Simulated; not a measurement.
RuB2: geometry relaxation (part 1 of 2)

- system: RuB2 (Pmmn, 6 atoms in the cell)
- method: DFT LDA, scalar-relativistic, plane waves, PAW, no spin polarisation

The structure derives from an entry of the Crystallography Open Database.

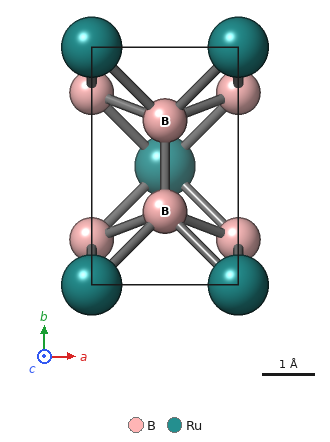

**Figure 1.** The starting structure (ball-and-stick view of the cell of the calculation, along the c axis). An atom can appear more than once, as a periodic image. Near neighbours in the periodic cell (some may lie outside the picture): B has 3 B at 1.77 to 1.90 Å and 4 Ru at 2.16 to 2.25 Å; Ru has 8 B at 2.16 to 2.25 Å.

## Key numbers

```csv
quantity,value
outcome,converged
space group (tolerance 0.01 Å),Pmmn (59)
electrons treated,44
free energy,−12117.5446 eV
Fermi energy,18.147 eV
gap on the k-point mesh,none (metallic)
pressure,−0.07 GPa
final volume,52.08 Å³
largest force (length of the vector) at the end,0.010 eV/Å
final cell,"a = 2.836 Å, b = 4.591 Å, c = 3.999 Å, α = 90.00°, β = 90.00°, γ = 90.00°"
hardware,"2 threads of Intel Xeon @ 2.50GHz (Skylake/Cascade Lake), 32 GiB of memory available, shared host"
wall time,15 s (CPU time 29 s)
peak memory,0.43 GiB
```

## Input
```yaml
crystal:
  lattice:
    - [2.865, 0.0, 0.0]
    - [0.0, 4.645, 0.0]
    - [0.0, 0.0, 4.045]
  atoms:
    - { symbol: B, position: [0.0, 0.809, 0.361] }
    - { symbol: B, position: [0.0, 0.191, 0.361] }
    - { symbol: B, position: [0.5, 0.309, 0.639] }
    - { symbol: B, position: [0.5, 0.691, 0.639] }
    - { symbol: Ru, position: [0.0, 0.0, 0.8492] }
    - { symbol: Ru, position: [0.5, 0.5, 0.1508] }
basis:
  ecutwfc: 420
kpoints:
  mp_grid: { grid: [8, 4, 6] }
hamiltonian:
  xc: lda
scf:
  occupations: { method: gaussian, width: 0.1 }
output:
  forces: true
  stress: true
  eigenvalues: true
relax:
  adjacent_minimum: "off"
  f_tol: 0.05
  max_steps: 80
  cell: { stress_tol: 0.5 }
```

Run as:
```bash
dft run input.yaml --threads 2 --pin off --max-ram 6144MiB --backend cpu --events-out ev --progress --plain --runs-dir out
```

## What the program printed
```
Engine: dft, x86_64-unknown-linux-gnu
Pseudopotentials: kind: paw
Pseudopotential: B, paw, valence charge 3, recommended cutoff 420 eV (normal), B.paw
Pseudopotential: Ru, paw, valence charge 16, recommended cutoff 420 eV (normal), Ru.paw
Functional definition: SPW92
  exchange = slater_x
  correlation = pw_c
Crystal: 6 atoms, lattice volume = 53.831 Å³
Basis set: ecut = 420 eV, 1051 PW (Γ)
Bands: 28, of which v1, the nominal top of the filled ones, is band 22 counted from 1 (21 counted from 0)
Symmetry: 8 space group operations
Space group: Pmmn (ITA 59), of the structure as read, at distance tolerance 3.8e-5 Å
k-points: 60 of 192
Non-local potential: B, projectors of the file, l = 0: 2, l = 1: 2, l = 2: 1
Non-local potential: Ru, projectors of the file, l = 0: 3, l = 1: 2, l = 2: 2, l = 3: 1
PAW form: soft (Blöchl's): semilocal exchange-correlation on the pseudo side does not see the compensation charge
PAW frozen core: B, regenerated for the run's functional, and the local potential with it (the file was generated under x = pbe(κ = 0.804, μ = 0.2195149727645171), c = pbe(β = 0.06672455060314922))
PAW frozen core: Ru, regenerated for the run's functional, and the local potential with it (the file was generated under x = pbe(κ = 0.804, μ = 0.2195149727645171), c = pbe(β = 0.06672455060314922))
PAW one-centre angular grid: B, 110 points (default); XC on 64 Gauss nodes
PAW one-centre angular grid: Ru, 590 points (default); XC on 64 Gauss nodes
Initial density: superposition of atomic densities (neutral atoms: chi_scale 0, normalization atom), corrected by the library's trained network
Initial wavefunctions: pseudopotential atomic-orbital guess
Functional: x = slater, c = lda
SCF iter   1: F=—  HF=-12117.460263 eV  |F-HF|=—  |Δ(HF+E_count)|=         —  Δρ=7.87e-3  dr2=1.71e-2  ethr=1.77e-3  ⟨swp⟩=5.9  Hψ=7120  notcnv=0
preconditioner: auto → Kerker (q_TF=auto, 2.638 Å⁻¹)  [metal: Δε(μ)=0.053 eV  Ē_g=8.290 eV  σ=0.100 eV  W_gap=0.29  n_scr=14 (ndim 8)  ℏωp=26.8 eV  f_vac=0.000  D(μ)=0.72/eV (n_scr^D=2)]
SCF iter   2: F=—  HF=-12117.457933 eV  |F-HF|=—  |Δ(HF+E_count)|=   2.33e-3  Δρ=4.20e-3  dr2=6.00e-3  ethr=3.88e-5  ⟨swp⟩=1.7  Hψ=2336  notcnv=0
SCF iter   3: F=—  HF=-12117.456531 eV  |F-HF|=—  |Δ(HF+E_count)|=   1.40e-3  Δρ=5.16e-4  dr2=2.08e-4  ethr=1.36e-5  ⟨swp⟩=2.3  Hψ=2804  notcnv=0
SCF iter   4: F=—  HF=-12117.456476 eV  |F-HF|=—  |Δ(HF+E_count)|=   5.52e-5  Δρ=1.16e-4  dr2=7.26e-6  ethr=4.74e-7  ⟨swp⟩=2.2  Hψ=2438  notcnv=0
SCF iter   5: F=—  HF=-12117.456472 eV  |F-HF|=—  |Δ(HF+E_count)|=   3.80e-6  Δρ=3.26e-5  dr2=5.49e-7  ethr=1.65e-8  ⟨swp⟩=2.3  Hψ=2583  notcnv=0
SCF iter   6: F=-12117.456472 eV  HF=-12117.456472 eV  |F-HF|=2.69e-8  |Δ(HF+E_count)|=   1.20e-7  Δρ=9.78e-6  dr2=5.19e-8  ethr=2.27e-10  ⟨swp⟩=7.6  Hψ=7343  notcnv=0
SCF 1 converged in 6 iterations: F = -12117.456472 eV  dr2 = 5.19e-8
  greatest PAW one-centre occupation: 0.999 electrons in one spin orbital (limit 2), on the Ru atom at site 5 (counted from 0), in its partial waves of l = 0
relax step   1: F+E_penalty+E_count = -12117.45647183 eV  Δ(F+E_penalty+E_count) = +0.000e0 eV  max|allowed force component| = 5.110e-1 eV/Å  Δτ_max = 0.0000 Å  P = -10.451 GPa  Ω = 53.831 Å³  (6 SCF iters, dr2 threshold 1.00e-7 eV, accepted)
Crystal: 6 atoms, lattice volume = 52.116 Å³
Basis set: ecut = 420 eV, 1011 PW (Γ)
Initial density: handed on by an earlier stage of this run
Initial wavefunctions: those handed on with the density
iter 1 solved again at ethr=2.02e-4 eV; its pass at ethr=3.10e-3 eV (dr2=8.90e-2 eV) is discarded
SCF iter   1: F=—  HF=-12117.549853 eV  |F-HF|=—  |Δ(HF+E_count)|=         —  Δρ=9.48e-3  dr2=8.18e-2  ethr=2.02e-4  ⟨swp⟩=1.0  Hψ=8157  notcnv=0
preconditioner: auto → none  [insulator: Δε(μ)=0.150 eV  Ē_g=8.573 eV  σ=0.100 eV  W_gap=0.52  n_scr=14 (ndim 8)  ℏωp=27.2 eV  f_vac=0.000  D(μ)=0.68/eV (n_scr^D=2)  ε∞_Penn≈11.1]
SCF iter   2: F=—  HF=-12117.535840 eV  |F-HF|=—  |Δ(HF+E_count)|=   1.40e-2  Δρ=3.39e-3  dr2=8.78e-3  ethr=1.86e-4  ⟨swp⟩=1.1  Hψ=1716  notcnv=0
SCF iter   3: F=—  HF=-12117.533970 eV  |F-HF|=—  |Δ(HF+E_count)|=   1.87e-3  Δρ=7.32e-4  dr2=4.48e-4  ethr=1.99e-5  ⟨swp⟩=2.4  Hψ=2436  notcnv=0
SCF iter   4: F=—  HF=-12117.533861 eV  |F-HF|=—  |Δ(HF+E_count)|=   1.09e-4  Δρ=1.88e-4  dr2=1.15e-5  ethr=1.02e-6  ⟨swp⟩=2.0  Hψ=2453  notcnv=0
iter 5 did not close the SCF: its close was put off for the readings that it lacked (scf_convergence_deferred on its scf_iter line)
SCF iter   5: F=-12117.533860 eV  HF=-12117.533860 eV  |F-HF|=9.24e-8  |Δ(HF+E_count)|=   1.84e-6  Δρ=5.37e-5  dr2=4.38e-7  ethr=2.61e-8  ⟨swp⟩=2.0  Hψ=2991  notcnv=0
SCF iter   6: F=-12117.533860 eV  HF=-12117.533860 eV  |F-HF|=1.20e-9  |Δ(HF+E_count)|=   1.29e-7  Δρ=4.73e-6  dr2=3.23e-9  ethr=9.95e-10  ⟨swp⟩=3.7  Hψ=6524  notcnv=0
SCF 2 converged in 6 iterations: F = -12117.533860 eV  dr2 = 3.23e-9
relax step   2: F+E_penalty+E_count = -12117.53385976 eV  Δ(F+E_penalty+E_count) = -7.739e-2 eV  max|allowed force component| = 2.983e-1 eV/Å  Δτ_max = 0.0095 Å  P = -0.518 GPa  Ω = 52.116 Å³  energy of the carried Pulay correction = +2.045e-3 eV  (6 SCF iters, dr2 threshold 6.00e-7 eV, accepted)
Crystal: 6 atoms, lattice volume = 51.980 Å³
Basis set: ecut = 420 eV, 1003 PW (Γ)
iter 1 solved again at ethr=9.58e-6 eV; its pass at ethr=3.10e-3 eV (dr2=4.21e-3 eV) is discarded
SCF iter   1: F=—  HF=-12117.544830 eV  |F-HF|=—  |Δ(HF+E_count)|=         —  Δρ=2.49e-3  dr2=4.28e-3  ethr=9.58e-6  ⟨swp⟩=2.9  Hψ=7976  notcnv=0
preconditioner: auto → Kerker (q_TF=auto, 2.654 Å⁻¹)  [metal: Δε(μ)=0.037 eV  Ē_g=8.606 eV  σ=0.100 eV  W_gap=0.20  n_scr=14 (ndim 8)  ℏωp=27.3 eV  f_vac=0.000  D(μ)=0.50/eV (n_scr^D=0)]
SCF iter   2: F=—  HF=-12117.543979 eV  |F-HF|=—  |Δ(HF+E_count)|=   8.51e-4  Δρ=1.40e-3  dr2=1.44e-3  ethr=9.58e-6  ⟨swp⟩=1.0  Hψ=1680  notcnv=0
SCF iter   3: F=—  HF=-12117.543475 eV  |F-HF|=—  |Δ(HF+E_count)|=   5.04e-4  Δρ=1.72e-4  dr2=2.49e-5  ethr=3.28e-6  ⟨swp⟩=2.0  Hψ=2350  notcnv=0
SCF iter   4: F=—  HF=-12117.543466 eV  |F-HF|=—  |Δ(HF+E_count)|=   9.67e-6  Δρ=4.35e-5  dr2=7.76e-7  ethr=5.66e-8  ⟨swp⟩=2.0  Hψ=2600  notcnv=0
iter 5 did not close the SCF: its close was put off for the readings that it lacked (scf_convergence_deferred on its scf_iter line)
SCF iter   5: F=-12117.543465 eV  HF=-12117.543466 eV  |F-HF|=4.40e-8  |Δ(HF+E_count)|=   1.51e-7  Δρ=9.41e-6  dr2=7.68e-8  ethr=1.76e-9  ⟨swp⟩=2.3  Hψ=2497  notcnv=0
SCF iter   6: F=-12117.543466 eV  HF=-12117.543466 eV  |F-HF|=3.20e-10  |Δ(HF+E_count)|=   1.75e-8  Δρ=2.35e-6  dr2=1.47e-9  ethr=1.75e-10  ⟨swp⟩=2.1  Hψ=5528  notcnv=0
SCF 3 converged in 6 iterations: F = -12117.543466 eV  dr2 = 1.47e-9
relax step   3: F+E_penalty+E_count = -12117.54346552 eV  Δ(F+E_penalty+E_count) = -9.606e-3 eV  max|allowed force component| = 1.394e-1 eV/Å  Δτ_max = 0.0098 Å  P = +0.561 GPa  Ω = 51.980 Å³  energy of the carried Pulay correction = +2.210e-3 eV  (6 SCF iters, dr2 threshold 6.00e-7 eV, accepted)
Crystal: 6 atoms, lattice volume = 52.073 Å³
iter 1 solved again at ethr=1.07e-5 eV; its pass at ethr=3.10e-3 eV (dr2=4.70e-3 eV) is discarded
SCF iter   1: F=—  HF=-12117.546884 eV  |F-HF|=—  |Δ(HF+E_count)|=         —  Δρ=3.04e-3  dr2=4.74e-3  ethr=1.07e-5  ⟨swp⟩=2.2  Hψ=7910  notcnv=0
preconditioner: auto → Kerker (q_TF=auto, 2.653 Å⁻¹)  [metal: Δε(μ)=0.122 eV  Ē_g=8.594 eV  σ=0.100 eV  W_gap=0.46  n_scr=14 (ndim 8)  ℏωp=27.2 eV  f_vac=0.000  D(μ)=0.53/eV (n_scr^D=0)]
SCF iter   2: F=—  HF=-12117.545770 eV  |F-HF|=—  |Δ(HF+E_count)|=   1.11e-3  Δρ=1.72e-3  dr2=1.56e-3  ethr=1.07e-5  ⟨swp⟩=1.0  Hψ=1680  notcnv=0
SCF iter   3: F=—  HF=-12117.545121 eV  |F-HF|=—  |Δ(HF+E_count)|=   6.49e-4  Δρ=1.88e-4  dr2=2.09e-5  ethr=3.56e-6  ⟨swp⟩=2.0  Hψ=2396  notcnv=0
SCF iter   4: F=—  HF=-12117.545112 eV  |F-HF|=—  |Δ(HF+E_count)|=   9.01e-6  Δρ=4.65e-5  dr2=5.30e-7  ethr=4.74e-8  ⟨swp⟩=2.0  Hψ=2972  notcnv=0
iter 5 did not close the SCF: its close was put off for the readings that it lacked (scf_convergence_deferred on its scf_iter line)
SCF iter   5: F=-12117.545112 eV  HF=-12117.545112 eV  |F-HF|=2.09e-8  |Δ(HF+E_count)|=   4.74e-8  Δρ=9.56e-6  dr2=4.56e-8  ethr=1.20e-9  ⟨swp⟩=1.9  Hψ=2407  notcnv=0
SCF iter   6: F=-12117.545112 eV  HF=-12117.545112 eV  |F-HF|=7.86e-10  |Δ(HF+E_count)|=   9.68e-9  Δρ=2.42e-6  dr2=2.10e-9  ethr=1.04e-10  ⟨swp⟩=2.3  Hψ=5460  notcnv=0
SCF 4 converged in 6 iterations: F = -12117.545112 eV  dr2 = 2.10e-9
relax step   4: F+E_penalty+E_count = -12117.54511201 eV  Δ(F+E_penalty+E_count) = -1.646e-3 eV  max|allowed force component| = 9.554e-2 eV/Å  Δτ_max = 0.0107 Å  P = -0.131 GPa  Ω = 52.073 Å³  energy of the carried Pulay correction = +2.097e-3 eV  (6 SCF iters, dr2 threshold 6.00e-7 eV, accepted)
Crystal: 6 atoms, lattice volume = 52.079 Å³
iter 1 solved again at ethr=6.82e-7 eV; its pass at ethr=3.10e-3 eV (dr2=3.00e-4 eV) is discarded
SCF iter   1: F=—  HF=-12117.546568 eV  |F-HF|=—  |Δ(HF+E_count)|=         —  Δρ=8.26e-4  dr2=2.45e-4  ethr=6.82e-7  ⟨swp⟩=3.0  Hψ=8246  notcnv=0
preconditioner: auto → none  [insulator: Δε(μ)=0.165 eV  Ē_g=8.596 eV  σ=0.100 eV  W_gap=0.56  n_scr=14 (ndim 8)  ℏωp=27.2 eV  f_vac=0.000  D(μ)=0.52/eV (n_scr^D=0)  ε∞_Penn≈11.0]
SCF iter   2: F=—  HF=-12117.546502 eV  |F-HF|=—  |Δ(HF+E_count)|=   6.62e-5  Δρ=3.42e-4  dr2=2.76e-5  ethr=5.57e-7  ⟨swp⟩=2.2  Hψ=2380  notcnv=0
SCF iter   3: F=—  HF=-12117.546497 eV  |F-HF|=—  |Δ(HF+E_count)|=   4.38e-6  Δρ=7.81e-5  dr2=1.89e-6  ethr=6.27e-8  ⟨swp⟩=2.2  Hψ=2397  notcnv=0
iter 4 did not close the SCF: its close was put off for the readings that it lacked (scf_convergence_deferred on its scf_iter line)
SCF iter   4: F=-12117.546497 eV  HF=-12117.546497 eV  |F-HF|=4.77e-8  |Δ(HF+E_count)|=   3.75e-7  Δρ=2.56e-5  dr2=1.35e-7  ethr=4.29e-9  ⟨swp⟩=2.0  Hψ=2528  notcnv=0
iter 5 did not close the SCF: its close was put off for the readings that it lacked (scf_convergence_deferred on its scf_iter line)
SCF iter   5: F=-12117.546497 eV  HF=-12117.546497 eV  |F-HF|=4.27e-10  |Δ(HF+E_count)|=   1.00e-8  Δρ=4.12e-6  dr2=2.19e-9  ethr=3.07e-10  ⟨swp⟩=2.0  Hψ=2531  notcnv=0
SCF iter   6: F=-12117.546497 eV  HF=-12117.546497 eV  |F-HF|=1.82e-11  |Δ(HF+E_count)|=  4.98e-10  Δρ=7.11e-7  dr2=7.80e-11  ethr=4.98e-12  ⟨swp⟩=1.1  Hψ=4880  notcnv=0
SCF 5 converged in 6 iterations: F = -12117.546497 eV  dr2 = 7.80e-11
relax step   5: F+E_penalty+E_count = -12117.54649698 eV  Δ(F+E_penalty+E_count) = -1.385e-3 eV  max|allowed force component| = 1.081e-2 eV/Å  Δτ_max = 0.0028 Å  P = -0.032 GPa  Ω = 52.079 Å³  energy of the carried Pulay correction = +2.090e-3 eV  (6 SCF iters, dr2 threshold 6.00e-7 eV, accepted)
Initial wavefunctions: pseudopotential atomic-orbital guess (no wavefunctions were taken with the density)
iter 1 solved again at ethr=8.44e-8 eV; its pass at ethr=3.10e-3 eV (dr2=3.71e-5 eV) is discarded
SCF iter   1: F=—  HF=-12117.544612 eV  |F-HF|=—  |Δ(HF+E_count)|=         —  Δρ=7.43e-5  dr2=3.74e-7  ethr=8.44e-8  ⟨swp⟩=3.6  Hψ=11753  notcnv=0
preconditioner: auto → none  [insulator: Δε(μ)=0.162 eV  Ē_g=8.596 eV  σ=0.100 eV  W_gap=0.56  n_scr=14 (ndim 8)  ℏωp=27.2 eV  f_vac=0.000  D(μ)=0.52/eV (n_scr^D=0)  ε∞_Penn≈11.0]
SCF iter   2: F=—  HF=-12117.544611 eV  |F-HF|=—  |Δ(HF+E_count)|=   4.85e-7  Δρ=3.63e-5  dr2=7.05e-8  ethr=8.50e-10  ⟨swp⟩=2.0  Hψ=2372  notcnv=0
iter 3 did not close the SCF: its close was put off for the readings that it lacked (scf_convergence_deferred on its scf_iter line)
SCF iter   3: F=-12117.544611 eV  HF=-12117.544611 eV  |F-HF|=3.89e-10  |Δ(HF+E_count)|=   1.51e-7  Δρ=4.31e-6  dr2=2.78e-9  ethr=1.60e-10  ⟨swp⟩=2.3  Hψ=2545  notcnv=0
iter 4 did not close the SCF: its close was put off for the readings that it lacked (scf_convergence_deferred on its scf_iter line)
SCF iter   4: F=-12117.544611 eV  HF=-12117.544611 eV  |F-HF|=4.75e-10  |Δ(HF+E_count)|=   1.62e-9  Δρ=9.18e-7  dr2=5.85e-10  ethr=6.33e-12  ⟨swp⟩=2.0  Hψ=2597  notcnv=0
iter 5 did not close the SCF: its close was put off for the readings that it lacked (scf_convergence_deferred on its scf_iter line)
SCF iter   5: F=-12117.544611 eV  HF=-12117.544611 eV  |F-HF|=5.46e-12  |Δ(HF+E_count)|=  1.71e-10  Δρ=1.74e-7  dr2=7.42e-12  ethr=1.33e-12  ⟨swp⟩=2.0  Hψ=2460  notcnv=0
SCF iter   6: F=-12117.544611 eV  HF=-12117.544611 eV  |F-HF|=0.00e0  |Δ(HF+E_count)|=  1.82e-12  Δρ=2.52e-8  dr2=1.37e-13  ethr=1.00e-12  ⟨swp⟩=1.9  Hψ=3700  notcnv=0
SCF 6 converged in 6 iterations: F = -12117.544611 eV  dr2 = 1.37e-13
relax step   6: F+E_penalty+E_count = -12117.54461118 eV  Δ(F+E_penalty+E_count) = +1.886e-3 eV  max|allowed force component| = 1.041e-2 eV/Å  Δτ_max = 0.0000 Å  P = -0.066 GPa  Ω = 52.079 Å³  stress off target by 2.15e-1 GPa  SCF on the basis re-selected at this cell (its energy is not comparable with the rows above)  (6 SCF iters)
```
